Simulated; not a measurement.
**Single-point calculation, with input and output: GeI$_{4}$**

- system: GeI$_{4}$
- method: RKS PBE-D4/def2-SVP

The geometry comes from this level: PBE-D4/def2-SVP.

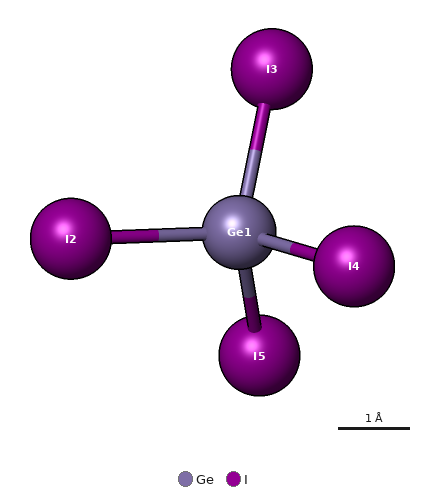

Fig. 1: The structure as given in the input (ball-and-stick view, seen at a tilt; atoms are numbered from 1 in the order of the input). Sticks mark near contacts. Bond lengths as drawn: Ge–I 2.54 Å.

Input file
```yaml
crystal:
  periodic: [false, false, false]
  atoms:
    - {symbol: Ge, position_ang: [-0.000088, -0.000025, 0.000050]}
    - {symbol: I, position_ang: [-0.739544, -1.102783, 2.162961]}
    - {symbol: I, position_ang: [-0.535690, 2.479138, 0.087845]}
    - {symbol: I, position_ang: [2.500315, -0.314953, -0.298058]}
    - {symbol: I, position_ang: [-1.224993, -1.061377, -1.952797]}
basis:
  gaussian: {orbitals: def2-SVP, initial_orbitals: start.molden}
hamiltonian: {xc: pbe, dispersion: d4}
scf: {omitted_lower_state_checks: [starts]}
output: {orbitals: {seedname: orbitals}}
```

Machine: 4 threads of Arm Neoverse V1, 23 GiB of memory available, shared host.

Launched with:
```bash
dft run in.yaml --threads 4 --pin off --events-out ev --progress --plain --max-ram 4787MiB
```

The program's output
```
Functional definition: PBE
  name "PBE"
  cite "Perdew, Burke & Ernzerhof, Phys. Rev. Lett. 77, 3865 (1996) doi:10.1103/PhysRevLett.77.3865"
  parent pbe
  parameter kappa = 0.804
  parameter beta = 0.06672455060314922
  exchange = pbe_x(kappa = kappa, mu = beta*pi^2/3)
  correlation = pbe_c(beta = beta)
these checks for a lower state are left out or cut short: starts
1615 factors; their error is unknown
mean field evaluation 1: about -88908.7492 eV, gradient 4.3e1 eV
mean field evaluation 2: about -88909.0950 eV, gradient 6.7e-1 eV
mean field evaluation 4: about -88909.0613 eV, gradient 3.5e-2 eV
mean field -88909.06126145 eV, -3267.3477366322 hartree, gradient 8.1e-6 eV, S^2 0.000000; 0 other end points of the search recorded, 0 dependent functions left out
reference -88909.06129460 eV, -3267.3477378502 hartree; 66, 66 occupied and 70, 70 virtual orbitals, 1615 factors
Total energy: -88909.45602383 eV, -3267.3622438820 hartree
Checks for a lower state left out: starts
```

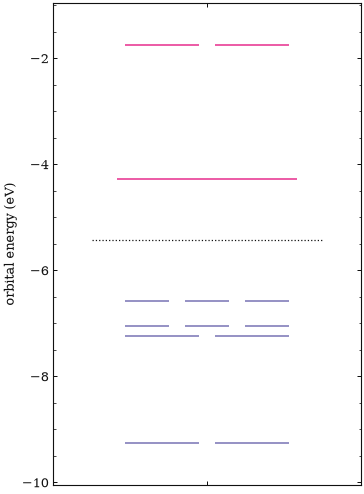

Fig. 2: Orbital energies near the frontier; the dotted line parts filled from empty levels, and levels within 0.02 eV of each other stand side by side. Highest filled −6.58 eV, lowest empty −4.28 eV, 2.30 eV apart.

Results in brief

```csv
quantity,value
outcome,converged
total energy,−88909.4560 eV
mean-field energy,−88909.0613 eV
dispersion energy,−0.3947 eV
SCF solution under orbital rotations,stable
HOMO,−6.58 eV
LUMO,−4.28 eV
wall time,1.8 s (CPU time 6.2 s)
peak memory,0.25 GiB
```
